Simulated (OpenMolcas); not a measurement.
# Nd³⁺ among point charges: CASSCF levels and susceptibility

Aim: the splitting of the states of Nd³⁺ in the field of 8 point charges, its lowest levels with spin-orbit coupling and its magnetic susceptibility.

Program: OpenMolcas 26.06. Level of theory: state-averaged CASSCF, spin-orbit coupling by RASSI with atomic mean-field integrals. These are calculated values, not measurements, unless marked.

### 1 The system

| Property | Result |
| --- | --- |
| Species | Nd³⁺ (neodymium, Z = 60, 57 electrons) |
| Basis | ANO-RCC-VDZP [7s6p4d2f1g], 68 functions |
| Scalar Hamiltonian | DKH2, point nucleus |
| Inactive shells | 1s 2s 2p 3s 3p 3d 4s 4p 4d 5s 5p |
| Active space | 3 electrons in 7 orbitals (4f) |
| Some configurations of this space | 4f³ |
| Orbitals | optimised for the highest spin of each parity, averaged over all roots |

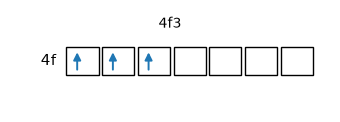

Outer shells as boxes.

The ion sits among 8 point charges of -1.5 e arranged as a cube (Oh), 2.88 Å from the ion.

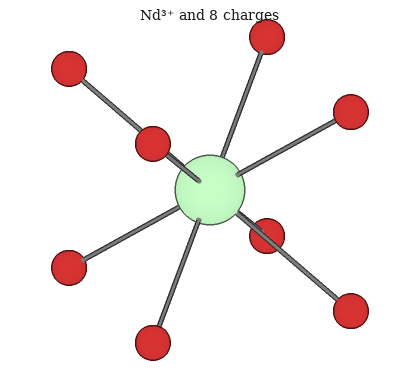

The ion and the point charges (red).

Each step is its own input file, run in one work folder so that later steps find the files of earlier ones. Labels, J, g values, rates, χT and fits are worked out afterwards by a script from the matrices that RASSI stores. The input lists half of the charges; inversion (Group=XYZ) makes the rest.

### 2 One- and two-electron integrals

The input, a.inp:

```
&GATEWAY
Coord
1

Nd 0.0 0.0 0.0
Basis=ANO-RCC-VDZP
Group=XYZ
NoMove
AngMom=0.0 0.0 0.0
AMFI
XField
4 Angstrom 0
1.662769 1.662769 1.662769 -1.500000
1.662769 1.662769 -1.662769 -1.500000
1.662769 -1.662769 1.662769 -1.500000
1.662769 -1.662769 -1.662769 -1.500000
&SEWARD
```

Started as:

```
$ OMP_NUM_THREADS=1 MOLCAS_MEM=2252 MOLCAS_PROJECT=a pymolcas a.inp > a.log
```

The program printed:

```text
Basis set label: ND.ANO-RCC...7S6P4D2F1G.

      Electronic valence basis set:
      ------------------
      Associated Effective Charge  60.000000 au
      Associated Actual Charge     60.000000 au
      Nuclear Model: Point charge

      Shell  nPrim  nBasis  Cartesian Spherical Contaminant
         s      25       7        X
         p      22       6        X
         d      15       4                 X
         f      11       2                 X
         g       4       1                 X
                  Relativistic Douglas-Kroll-Hess integrals:
                    - DKH order of Hamiltonian: 2
                    - DKH order of Properties : 0
                  Atomic mean-field integrals
```

### 3 CASSCF: quartets of odd parity, 35 roots

The input, a.inp:

```
&RASSCF
FileOrb=start.orb
Symmetry=2
Spin=4
nActEl=3 0 0
Inactive=15 12
Ras2=0 7
CIRoot=35 35 1
SDav=35
CIMx=300
Iter=120 100
PrWF=0.3
OrbListing=Nothing
MaxOrb=0
>>> COPY $Project.JobIph JOB001
```

Started as:

```
$ OMP_NUM_THREADS=1 MOLCAS_MEM=2252 MOLCAS_PROJECT=a pymolcas a.inp > a.log
```

start.orb holds the contracted functions of the basis, ordered by shell, or the orbitals of the step before.

The program printed:

```text
Wave function specifications:
      -----------------------------

      Number of closed shell electrons          54
      Number of electrons in active shells       3
      Max number of holes in RAS1 space          0
      Max nr of electrons in RAS3 space          0
      Number of inactive orbitals               27
      Number of active orbitals                  7
      Number of secondary orbitals              34
      Spin quantum number                      1.5
      State symmetry                             2
Orbital specifications:
      -----------------------

      Symmetry species                           1   2
                                                ag  au
      Frozen orbitals                            0   0
      Inactive orbitals                         15  12
      Active orbitals                            0   7
      RAS1 orbitals                              0   0
      RAS2 orbitals                              0   7
      RAS3 orbitals                              0   0
      Secondary orbitals                        21  13
      Deleted orbitals                           0   0
      Number of basis functions                 36  32
      Number of CSFs                            35
      Number of root(s) required                35
      Iter CI   SX   CI       RASSCF       Energy    max ROT     max BLB   max BLB  Level Ln srch  Step   QN
          iter iter root      energy       change     param      element    value   shift minimum  type update
 Nr of preliminary CI iterations:   1
      Total energies have been shifted. Add                -9000.00 au
        1   1    8    0  -621.19434015    0.00E+00  -8.84E-02   10  23 2 -2.01E-01*  0.18   0.00    SX    NO
        2   1    8    0  -621.27387149   -7.95E-02* -4.27E-02   14  27 1  7.26E-02*  0.46   0.00    SX    NO
        3   1    7    0  -621.28369159   -9.82E-03* -1.09E-02   10  23 1 -2.14E-02*  0.37   0.00    SX    NO
        4   1    7    0  -621.28464490   -9.53E-04* -4.92E-03   14  27 1  7.87E-03*  0.40   0.00    SX    NO
        5   1    7    0  -621.28476554   -1.21E-04* -1.02E-03   11  24 1 -2.72E-03*  0.39   0.76    QN   YES
        6   1    6    0  -621.28478198   -1.64E-05*  2.59E-04   10  20 2  4.36E-04*  0.39   1.04    QN   YES
        7   1    6    0  -621.28478228   -3.02E-07*  1.36E-04   10  20 2  1.04E-04*  0.39   1.09    QN   YES
        8   1    5    0  -621.28478232   -3.74E-08* -3.87E-05   12  22 2 -2.46E-05   0.39   0.83    QN   YES
        9   1    3    0  -621.28478232   -3.35E-09  -4.99E-06   12  16 2 -1.03E-05   0.39   1.13    QN   YES
      Convergence after  9 iterations
       10   1    3    0  -621.28478232   -2.73E-10  -4.99E-06   12  16 2 -3.97E-06   0.39   1.13    QN   YES
      Natural orbitals and occupation numbers for root  1
      sym 2:   0.434108   0.203791   0.497962   0.497962   0.434108   0.497962   0.434108
      Natural orbitals and occupation numbers for root  2
      sym 2:   0.520261   0.429141   0.063607   0.819870   0.612056   0.176442   0.378623
      Natural orbitals and occupation numbers for root  3
      sym 2:   0.776598   0.006723   0.576388   0.726504   0.271294   0.421024   0.221470
::    RASSCF root number  1 Total energy:  -9621.35166067
::    RASSCF root number  2 Total energy:  -9621.35159201
::    RASSCF root number  3 Total energy:  -9621.35159201
::    RASSCF root number  4 Total energy:  -9621.35159201
::    RASSCF root number  5 Total energy:  -9621.35152837
::    RASSCF root number  6 Total energy:  -9621.35152837
::    RASSCF root number  7 Total energy:  -9621.35152837
::    RASSCF root number  8 Total energy:  -9621.35147445
::    RASSCF root number  9 Total energy:  -9621.35112527
::    RASSCF root number 10 Total energy:  -9621.35112527
::    RASSCF root number 11 Total energy:  -9621.35112527
::    RASSCF root number 12 Total energy:  -9621.35110622
::    RASSCF root number 13 Total energy:  -9621.35110622
::    RASSCF root number 14 Total energy:  -9621.28520284
::    RASSCF root number 15 Total energy:  -9621.28479862
::    RASSCF root number 16 Total energy:  -9621.28479862
::    RASSCF root number 17 Total energy:  -9621.28479862
::    RASSCF root number 18 Total energy:  -9621.28478923
::    RASSCF root number 19 Total energy:  -9621.28463345
::    RASSCF root number 20 Total energy:  -9621.28463345
::    RASSCF root number 21 Total energy:  -9621.28463345
::    RASSCF root number 22 Total energy:  -9621.24717827
::    RASSCF root number 23 Total energy:  -9621.24702488
::    RASSCF root number 24 Total energy:  -9621.24702488
::    RASSCF root number 25 Total energy:  -9621.24702488
::    RASSCF root number 26 Total energy:  -9621.24691859
::    RASSCF root number 27 Total energy:  -9621.24691859
::    RASSCF root number 28 Total energy:  -9621.24611926
::    RASSCF root number 29 Total energy:  -9621.24611926
::    RASSCF root number 30 Total energy:  -9621.24611926
```

### 4 Reference wave functions, doublets of odd parity, 112 roots

The input, a.inp:

```
&RASSCF
FileOrb=start.orb
Symmetry=2
Spin=2
nActEl=3 0 0
Inactive=15 12
Ras2=0 7
CIRoot=112 112 1
SDav=112
CIMx=300
Iter=120 100
PrWF=0.3
OrbListing=Nothing
MaxOrb=0
CIOnly
>>> COPY $Project.JobIph JOB002
```

The program printed:

```text
Wave function specifications:
      -----------------------------

      Number of closed shell electrons          54
      Number of electrons in active shells       3
      Max number of holes in RAS1 space          0
      Max nr of electrons in RAS3 space          0
      Number of inactive orbitals               27
      Number of active orbitals                  7
      Number of secondary orbitals              34
      Spin quantum number                      0.5
      State symmetry                             2
Orbital specifications:
      -----------------------

      Symmetry species                           1   2
                                                ag  au
      Frozen orbitals                            0   0
      Inactive orbitals                         15  12
      Active orbitals                            0   7
      RAS1 orbitals                              0   0
      RAS2 orbitals                              0   7
      RAS3 orbitals                              0   0
      Secondary orbitals                        21  13
      Deleted orbitals                           0   0
      Number of basis functions                 36  32
      Number of CSFs                           112
      Number of root(s) required               112
      Iter CI   SX   CI       RASSCF       Energy    max ROT     max BLB   max BLB  Level Ln srch  Step   QN
          iter iter root      energy       change     param      element    value   shift minimum  type update
 Nr of preliminary CI iterations:   1
        1   1    0    0 -9621.18404414    0.00E+00   0.00E+00   13  26 2 -7.59E-03*  0.00   0.00    SX    NO
      Natural orbitals and occupation numbers for root  1
      sym 2:   0.411095   0.395675   0.456521   0.425786   0.474170   0.415362   0.421391
      Natural orbitals and occupation numbers for root  2
      sym 2:   0.451642   0.396070   0.469911   0.408722   0.404449   0.442364   0.426843
      Natural orbitals and occupation numbers for root  3
      sym 2:   0.416433   0.451700   0.407980   0.475939   0.418374   0.396411   0.433164
::    RASSCF root number  1 Total energy:  -9621.28596219
::    RASSCF root number  2 Total energy:  -9621.28596219
::    RASSCF root number  3 Total energy:  -9621.28596219
::    RASSCF root number  4 Total energy:  -9621.28592051
::    RASSCF root number  5 Total energy:  -9621.28592051
::    RASSCF root number  6 Total energy:  -9621.28573343
::    RASSCF root number  7 Total energy:  -9621.28573343
::    RASSCF root number  8 Total energy:  -9621.28573343
::    RASSCF root number  9 Total energy:  -9621.28564435
::    RASSCF root number 10 Total energy:  -9621.28564435
::    RASSCF root number 11 Total energy:  -9621.28564435
::    RASSCF root number 12 Total energy:  -9621.26416038
::    RASSCF root number 13 Total energy:  -9621.26416038
::    RASSCF root number 14 Total energy:  -9621.26416038
::    RASSCF root number 15 Total energy:  -9621.26410257
::    RASSCF root number 16 Total energy:  -9621.26410257
::    RASSCF root number 17 Total energy:  -9621.26407391
::    RASSCF root number 18 Total energy:  -9621.26407391
::    RASSCF root number 19 Total energy:  -9621.26407391
::    RASSCF root number 20 Total energy:  -9621.26404033
::    RASSCF root number 21 Total energy:  -9621.25274522
::    RASSCF root number 22 Total energy:  -9621.25274522
::    RASSCF root number 23 Total energy:  -9621.25274522
::    RASSCF root number 24 Total energy:  -9621.25263656
::    RASSCF root number 25 Total energy:  -9621.25263656
::    RASSCF root number 26 Total energy:  -9621.25258780
::    RASSCF root number 27 Total energy:  -9621.25258780
::    RASSCF root number 28 Total energy:  -9621.25258780
::    RASSCF root number 29 Total energy:  -9621.25251567
::    RASSCF root number 30 Total energy:  -9621.25215765
```

CIOnly: the orbitals of an earlier block are kept, and only the CI is solved.

(Continued in part 2 of 2.)

Timing: the OpenMolcas run behind this took 50 s (wall time) on one thread (processor not recorded).
